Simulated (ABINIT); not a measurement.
# BAs: geometry relaxation

- system: BAs (I-4m2, 2 atoms in the cell)
- method: Kohn-Sham DFT of a periodic cell, PBE, JTH PAW PBE v2.0, no spin polarisation (ABINIT 10.8.3)

The structure derives from an entry of the Crystallography Open Database. The geometry was changed: biaxial strain of 4 %.

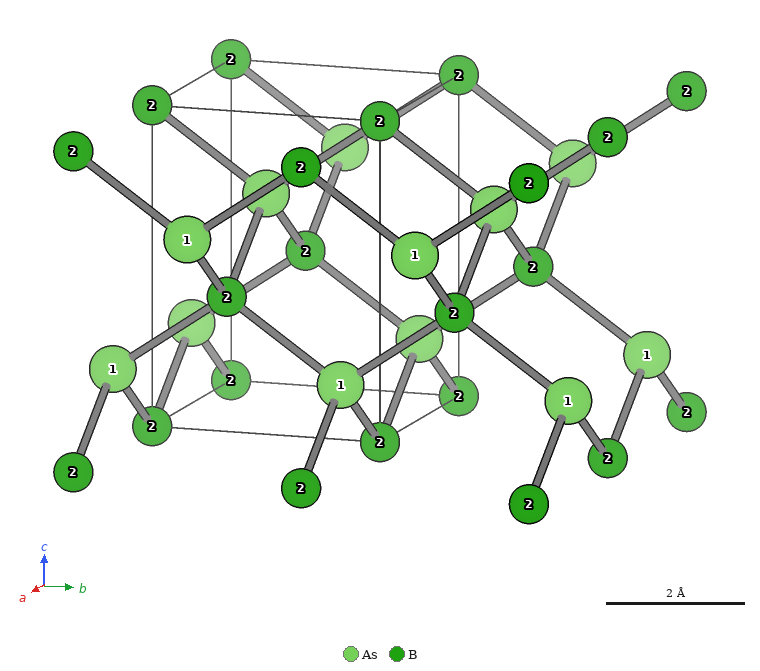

Figure 1. The starting structure (ball-and-stick view of the cell 2 times as large as that of the calculation, set on its symmetry axes, repeated 2 × 2 × 1, seen slightly off an axis; atoms are numbered from 1 in the order of the input). An atom can appear more than once, as a periodic image. Near neighbours in the periodic cell (some may lie outside the picture): As has 4 B at 2.12 Å; B has 4 As at 2.12 Å.

The input
```
# Pseudopotentials
pp_dirpath "./"
pseudos "As.GGA_PBE-JTH.xml, B.GGA_PBE-JTH.xml"

# Structure
acell 3.4460683353 3.4460683353 3.5129630575 Angstrom
rprim
     0.0000000000     0.7208330649     0.6931087163
     0.7208330649     0.0000000000     0.6931087163
     0.7071067812     0.7071067812     0.0000000000
ntypat 2
znucl 33 5
natom 2
typat 1 2
xred
     0.7500000000     0.7500000000     0.7500000000
     0.0000000000     0.0000000000     0.0000000000
chkprim 0
chksymtnons 0
tolsym 1.0e-6

# Plane-wave basis
ecut 408.170794 eV
pawecutdg 30.0
pawxcdev 0
pawovlp -1

# k points
kptopt 1
ngkpt 8 8 8
nshiftk 1
shiftk 0.0 0.0 0.0

# Exchange and correlation
ixc 11

# Bands and occupations
nband 13
occopt 3
tsmear 0.00183747

# SCF cycle
nstep 100
tolvrs 1.0e-9

# Output
iomode 3
prtwf 0
prtden 0
prteig 0
prtebands 0

# Relaxation
ionmov 15
ntime 60
tolmxf 0.0001
```

Machine: 1 thread of AMD EPYC (Zen 3), 32 GiB of memory available, shared host.

Launched with:
```bash
abinit run.abi > log 2>&1
```

What the program printed
```
.Version 10.8.3 of ABINIT
 Symmetries : space group I-4 m 2 (#119); Bravais tI (body-center tetrag.)
================================================================================
 Values of the parameters that define the memory need of the present run
     intxc =       0    ionmov =      15      iscf =      17    lmnmax =      18
     lnmax =       6     mgfft =      24  mpssoang =       3    mqgrid =    3001
     natom =       2  nloc_mem =       2    nspden =       1   nspinor =       1
    nsppol =       1      nsym =       8    n1xccc =       1    ntypat =       2
    occopt =       3   xclevel =       2
       mpw =         562          nfft =       13824          nkpt =          59
 PAW method is used; the additional fine FFT grid is defined by:
   mgfftf=        36    nfftf =     46656
================================================================================
================================================================================

--------------------------------------------------------------------------------
------------- Echo of variables that govern the present computation ------------
--------------------------------------------------------------------------------
 -outvars: echo values of preprocessed input variables --------
            acell      6.5121253649E+00  6.5121253649E+00  6.6385380691E+00 Bohr
              amu      7.49215900E+01  1.08110000E+01
          chkprim           0
      chksymtnons           0
             ecut      1.50000000E+01 Hartree
           ionmov          15
                       outvar_i_n : Printing only first  50 k-points.
              ixc          11
                       outvar_i_n : Printing only first  50 k-points.
         kptrlatt        8    0    0      0    8    0      0    0    8
          kptrlen      5.20970029E+01
            natom           2
            nband          13
            ngfft          24      24      24
          ngfftdg          36      36      36
             nkpt          59
            nstep         100
             nsym           8
            ntime          60
           ntypat           2
                       prtocc : prtvol=0, do not print more k-points.
           occopt           3
        pawecutdg      3.00000000E+01 Hartree
          pawovlp     -1.0000000000E+00
         pawxcdev           0
           prtden           0
        prtebands           0
           prteig           0
            prtwf           0
            rprim      0.0000000000E+00  7.2083306490E-01  6.9310871630E-01
                       7.2083306490E-01  0.0000000000E+00  6.9310871630E-01
                       7.0710678120E-01  7.0710678120E-01  0.0000000000E+00
          spgroup         119
           tolmxf      1.00000000E-04
           tolsym      1.00000000E-06
           tolvrs      1.00000000E-09
           tsmear      1.83747000E-03 Hartree
            typat      1  2
           useylm           1
                       outvars : Printing only first  50 k-points.
           xangst      3.7260600000E+00  3.7260600000E+00  3.5827500002E+00
                       0.0000000000E+00  0.0000000000E+00  0.0000000000E+00
            xcart      7.0412329288E+00  7.0412329288E+00  6.7704162781E+00
                       0.0000000000E+00  0.0000000000E+00  0.0000000000E+00
             xred      7.5000000000E-01  7.5000000000E-01  7.5000000000E-01
                       0.0000000000E+00  0.0000000000E+00  0.0000000000E+00
            znucl       33.00000    5.00000

================================================================================

 chkinp: Checking input parameters for consistency.

================================================================================
== DATASET  1 ==================================================================

--- !DatasetInfo
iteration_state: {dtset: 1, }
dimensions: {natom: 2, nkpt: 59, mband: 13, nsppol: 1, nspinor: 1, nspden: 1, mpw: 562, }
cutoff_energies: {ecut:  15.0, pawecutdg:  30.0, }
electrons: {nelect:   1.80000000E+01, charge:   0.00000000E+00, occopt:   3.00000000E+00, tsmear:   1.83747000E-03, }
meta: {optdriver: 0, ionmov: 15, optcell: 0, iscf: 17, paral_kgb: 0, }
...

 Exchange-correlation functional for the present dataset will be:
  GGA: Perdew-Burke-Ernzerhof functional - ixc=11
  J.P.Perdew, K.Burke, M.Ernzerhof, PRL 77, 3865 (1996)

 Real(R)+Recip(G) space primitive vectors, cartesian coordinates (Bohr,Bohr^-1):
 R(1)=  0.0000000  4.6941553  4.5136109  G(1)= -0.1065154  0.1065154  0.1107761
 R(2)=  4.6941553  0.0000000  4.5136109  G(2)=  0.1065154 -0.1065154  0.1107761
 R(3)=  4.6941553  4.6941553  0.0000000  G(3)=  0.1065154  0.1065154 -0.1107761
 Unit cell volume ucvol=  1.9891568E+02 bohr^3
 Angles (23,13,12)=  5.93557549E+01  5.93557549E+01  6.12884902E+01 degrees

 Coarse grid specifications (used for wave-functions):

 getcut: wavevector=  0.0000  0.0000  0.0000  ngfft=  24  24  24
         ecut(hartree)=     15.000   => boxcut(ratio)=   2.07361

 Fine grid specifications (used for densities):

 getcut: wavevector=  0.0000  0.0000  0.0000  ngfft=  36  36  36
         ecut(hartree)=     30.000   => boxcut(ratio)=   2.19940

--- Pseudopotential description ------------------------------------------------
- pspini: atom type   1  psp file is ./As.GGA_PBE-JTH.xml
 Pseudopotential format is: paw10
 basis_size (lnmax)=  6 (lmn_size= 18), orbitals=   0   0   1   1   2   2
 Spheres core radius: rc_sph= 2.10391912
 Shapefunction is BESSEL type: shapef(r,l)=aa(1,l)*jl(q(1,l)*r)+aa(2,l)*jl(q(2,l)*r)
 Radius for shape functions =  1.70360438
 Compensation charge density is not taken into account in XC energy/potential

- pspini: atom type   2  psp file is ./B.GGA_PBE-JTH.xml
 Pseudopotential format is: paw10
 basis_size (lnmax)=  4 (lmn_size=  8), orbitals=   0   0   1   1
 Spheres core radius: rc_sph= 1.70616958
 Shapefunction is SIN type: shapef(r)=[sin(pi*r/rshp)/(pi*r/rshp)]**2
 Radius for shape functions =  1.40269776
 Compensation charge density is not taken into account in XC energy/potential

   4.97343271E+02                                ecore*ucvol(ha*bohr**3)
--------------------------------------------------------------------------------

================================================================================

=== [ionmov=15] Fast inertial relaxation engine
================================================================================

--- Iteration: ( 1/60) Internal Cycle: (1/1)
--------------------------------------------------------------------------------

---SELF-CONSISTENT-FIELD CONVERGENCE--------------------------------------------

--- !BeginCycle
iteration_state: {dtset: 1, itime: 1, icycle: 1, }
solver: {iscf: 17, nstep: 100, nline: 4, wfoptalg: 10, }
tolerances: {tolvrs: 1.00E-09, }
...

     iter   Etot(hartree)      deltaE(h)  residm     nres2
 ETOT  1  -116.34000759281    -1.163E+02 2.168E+01 3.633E+00
 ETOT  2  -116.73307797969    -3.931E-01 1.574E-02 7.275E-01
 ETOT  3  -116.73110092858     1.977E-03 1.816E-03 1.319E-01
 ETOT  4  -116.73087218367     2.287E-04 5.326E-04 3.956E-03
 ETOT  5  -116.73092200388    -4.982E-05 4.609E-05 7.169E-04
 ETOT  6  -116.73092169848     3.054E-07 1.717E-05 9.716E-05
 ETOT  7  -116.73092174778    -4.930E-08 1.347E-06 1.999E-06
 ETOT  8  -116.73092178168    -3.391E-08 5.186E-07 2.576E-07
 ETOT  9  -116.73092178082     8.645E-10 4.587E-08 2.276E-08
 ETOT 10  -116.73092178089    -7.782E-11 1.476E-08 2.362E-09
 ETOT 11  -116.73092178091    -1.350E-11 1.877E-09 1.275E-10

 At SCF step   11       nres2   =  1.27E-10 < tolvrs=  1.00E-09 =>converged.

 Cartesian components of stress tensor (hartree/bohr^3)
  sigma(1 1)=  3.09689783E-04  sigma(3 2)=  2.00036288E-13
  sigma(2 2)=  3.09689783E-04  sigma(3 1)=  2.00035468E-13
  sigma(3 3)=  6.79899433E-05  sigma(2 1)= -3.84686937E-13

--- !ResultsGS
iteration_state: {dtset: 1, itime: 1, icycle: 1, }
comment   : Summary of ground state results
lattice_vectors:
- [  0.0000000,   4.6941553,   4.5136109, ]
- [  4.6941553,   0.0000000,   4.5136109, ]
- [  4.6941553,   4.6941553,   0.0000000, ]
lattice_lengths: [   6.51213,    6.51213,    6.63854, ]
lattice_angles: [ 59.356,  59.356,  61.288, ] # degrees, (23, 13, 12)
lattice_volume:   1.9891568E+02
convergence: {deltae: -1.350E-11, res2:  1.275E-10, residm:  1.877E-09, diffor: null, }
etotal    :  -1.16730922E+02
entropy   :   0.00000000E+00
fermie    :   2.47564915E-01
cartesian_stress_tensor: # hartree/bohr^3
- [  3.09689783E-04,  -3.84686937E-13,   2.00035468E-13, ]
- [ -3.84686937E-13,   3.09689783E-04,   2.00036288E-13, ]
- [  2.00035468E-13,   2.00036288E-13,   6.79899433E-05, ]
pressure_GPa:  -6.7410E+00
xred      :
- [  7.5000E-01,   7.5000E-01,   7.5000E-01, As]
- [  0.0000E+00,   0.0000E+00,   0.0000E+00,  B]
cartesian_forces: # hartree/bohr
- [ -8.60424845E-29,   3.44169938E-28,   8.94841839E-29, ]
- [  8.60424845E-29,  -3.44169938E-28,  -8.94841839E-29, ]
force_length_stats: {min:   3.65873851E-28, max:   3.65873851E-28, mean:   3.65873851E-28, }
...

 Integrated electronic density in atomic spheres:
 ------------------------------------------------
 Atom  Sphere_radius  Integrated_density
    1        2.10392         12.72370462
    2        1.70617          1.66794184

---OUTPUT-----------------------------------------------------------------------

 Cartesian coordinates (xcart) [bohr]
  7.04123292877432E+00  7.04123292877432E+00  6.77041627805492E+00
  0.00000000000000E+00  0.00000000000000E+00  0.00000000000000E+00
 Reduced coordinates (xred)
  7.50000000000000E-01  7.50000000000000E-01  7.50000000000000E-01
  0.00000000000000E+00  0.00000000000000E+00  0.00000000000000E+00
 Cartesian forces (fcart) [Ha/bohr]; max,rms= 3.44170E-28 2.11237E-28 (free atoms)
 -8.60424845157607E-29  3.44169938043768E-28  8.94841838899358E-29
  8.60424845157606E-29 -3.44169938043768E-28 -8.94841838899358E-29
 Gradient of E wrt nuclear positions in reduced coordinates (gred)
 -2.01948391736579E-27  6.76180407735840E-44 -1.21169035041947E-27
  2.01948391736579E-27  7.26643885873541E-44  1.21169035041947E-27
 Cartesian velocities (vel) [bohr*Ha/hbar]; max,rms= 0.00000E+00 0.00000E+00 (free atoms)
  0.00000000000000E+00  0.00000000000000E+00  0.00000000000000E+00
  0.00000000000000E+00  0.00000000000000E+00  0.00000000000000E+00
 Kinetic energy of ions (ekin) [Ha]=  0.00000000000000E+00
 Scale of Primitive Cell (acell) [bohr]
  6.51212536487995E+00  6.51212536487995E+00  6.63853806910663E+00
 Real space primitive translations (rprimd) [bohr]
  0.00000000000000E+00  4.69415528577944E+00  4.51361085203661E+00
  4.69415528577944E+00  0.00000000000000E+00  4.51361085203661E+00
  4.69415528591965E+00  4.69415528591965E+00  0.00000000000000E+00
 Total energy (etotal) [Ha]= -1.16730921780907E+02

 At Broyd/MD step   1, gradients are converged :
  max grad (force/stress) = 3.4417E-28 < tolmxf= 1.0000E-04 ha/bohr (free atoms)

================================================================================

 ----iterations are completed or convergence reached----

 Mean square residual over all n,k,spin=   54.972E-13; max=  18.772E-10
 reduced coordinates (array xred) for    2 atoms
       0.750000000000      0.750000000000      0.750000000000
       0.000000000000      0.000000000000      0.000000000000
 rms dE/dt=  1.5468E-27; max dE/dt=  8.0779E-28; dE/dt below (all hartree)
    1      -0.000000000000      0.000000000000     -0.000000000000
    2       0.000000000000      0.000000000000      0.000000000000

 cartesian coordinates (angstrom) at end:
    1      3.72606000003936     3.72606000003936     3.58275000024279
    2      0.00000000000000     0.00000000000000     0.00000000000000

 cartesian forces (hartree/bohr) at end:
    1     -0.00000000000000     0.00000000000000     0.00000000000000
    2      0.00000000000000    -0.00000000000000    -0.00000000000000
 frms,max,avg= 2.1123737E-28 3.4416994E-28   0.000E+00  0.000E+00  0.000E+00 h/b

 cartesian forces (eV/Angstrom) at end:
    1     -0.00000000000000     0.00000000000000     0.00000000000000
    2      0.00000000000000    -0.00000000000000    -0.00000000000000
 frms,max,avg= 1.0862262E-26 1.7697930E-26   0.000E+00  0.000E+00  0.000E+00 e/A
 length scales=  6.512125364880  6.512125364880  6.638538069107 bohr
              =  3.446068335300  3.446068335300  3.512963057500 angstroms
 Fermi (or HOMO) energy (hartree) =   0.24756   Average Vxc (hartree)=  -0.37169
 Eigenvalues (hartree) for nkpt=  59  k points:
 kpt#   1, nband= 13, wtk=  0.00195, kpt=  0.0000  0.0000  0.0000 (reduced coord)
  -1.08576   -1.08576   -1.08554   -1.08531   -1.08513   -0.31414    0.22232    0.22232
   0.23503    0.33756    0.34683    0.34683    0.36149
      occupation numbers for kpt#   1
   2.00000    2.00000    2.00000    2.00000    2.00000    2.00000    2.00000    2.00000
   1.99782    0.00000    0.00000    0.00000    0.00000
 prteigrs : prtvol=0 or 1, do not print more k-points.

--- !EnergyTerms
iteration_state     : {dtset: 1, itime: 1, icycle: 1, }
comment             : Components of total free energy in Hartree
kinetic             :  5.57266422216091E+00
hartree             :  3.42435190188465E+01
xc                  : -3.24285959167499E+00
Ewald energy        : -6.17897674421091E+01
psp_core            :  2.50027185966382E+00
local_psp           : -9.24560088933332E+01
PAW spherical_terms : -1.55874227087621E+00
internal            : -1.16730923097322E+02
'-kT*entropy'       : -1.28584521592048E-07
total_energy        : -1.16730923225907E+02
total_energy_eV     : -3.17641023875010E+03
...

--- !EnergyTermsDC
iteration_state     : {dtset: 1, itime: 1, icycle: 1, }
comment             : '"Double-counting" decomposition of free energy'
band_energy         : -1.08792617048686E+01
Ewald energy        : -6.17897674421091E+01
psp_core            :  2.50027185966382E+00
xc_dc               : -3.33439720329960E+01
PAW spherical_terms : -1.32181923320126E+01
internal            : -1.16730921652322E+02
'-kT*entropy'       : -1.28584521592048E-07
total_energy_dc     : -1.16730921780907E+02
total_energy_dc_eV  : -3.17641019942966E+03
...

--- !EnergyTermsWithPAWCore
iteration_state     : {dtset: 1, itime: 1, icycle: 1, }
comment             : 'Components of total free energy, including PAW core contributions'
Total energy        : -2.28582679247280E+03
Total energy DC     : -2.28582679102780E+03
Total energy (eV)   : -6.22005157413892E+04
Total energy DC (eV): -6.22005157020688E+04
...

 Cartesian components of stress tensor (hartree/bohr^3)
  sigma(1 1)=  3.09689783E-04  sigma(3 2)=  2.00036288E-13
  sigma(2 2)=  3.09689783E-04  sigma(3 1)=  2.00035468E-13
  sigma(3 3)=  6.79899433E-05  sigma(2 1)= -3.84686937E-13

-Cartesian components of stress tensor (GPa)         [Pressure= -6.7410E+00 GPa]
- sigma(1 1)=  9.11138799E+00  sigma(3 2)=  5.88527079E-09
- sigma(2 2)=  9.11138799E+00  sigma(3 1)=  5.88524665E-09
- sigma(3 3)=  2.00033319E+00  sigma(2 1)= -1.13178804E-08

== END DATASET(S) ==============================================================
================================================================================

 -outvars: echo values of variables after computation  --------
            acell      6.5121253649E+00  6.5121253649E+00  6.6385380691E+00 Bohr
           etotal     -1.1673092178E+02
            fcart     -8.6042484516E-29  3.4416993804E-28  8.9484183890E-29
                       8.6042484516E-29 -3.4416993804E-28 -8.9484183890E-29
            rprim      0.0000000000E+00  7.2083306490E-01  6.9310871630E-01
                       7.2083306490E-01  0.0000000000E+00  6.9310871630E-01
                       7.0710678120E-01  7.0710678120E-01  0.0000000000E+00
           strten      3.0968978329E-04  3.0968978329E-04  6.7989943322E-05
                       2.0003628819E-13  2.0003546773E-13 -3.8468693740E-13
           xangst      3.7260600000E+00  3.7260600000E+00  3.5827500002E+00
                       0.0000000000E+00  0.0000000000E+00  0.0000000000E+00
             xred      7.5000000000E-01  7.5000000000E-01  7.5000000000E-01
                       0.0000000000E+00  0.0000000000E+00  0.0000000000E+00
 Calculation completed.
```

Results in brief

| quantity | value |
| --- | --- |
| outcome | converged |
| space group (tolerance 0.01 Å) | I-4m2 (119) |
| electrons treated | 18 |
| free energy | −3176.4102 eV |
| Fermi energy | 6.737 eV |
| gap on the k-point mesh | 0.72 eV |
| pressure | −6.74 GPa |
| final volume | 29.48 Å³ |
| largest force (length of the vector) | under 0.001 eV/Å |
| wall time | 12 s |
| peak memory | 0.1 GiB |
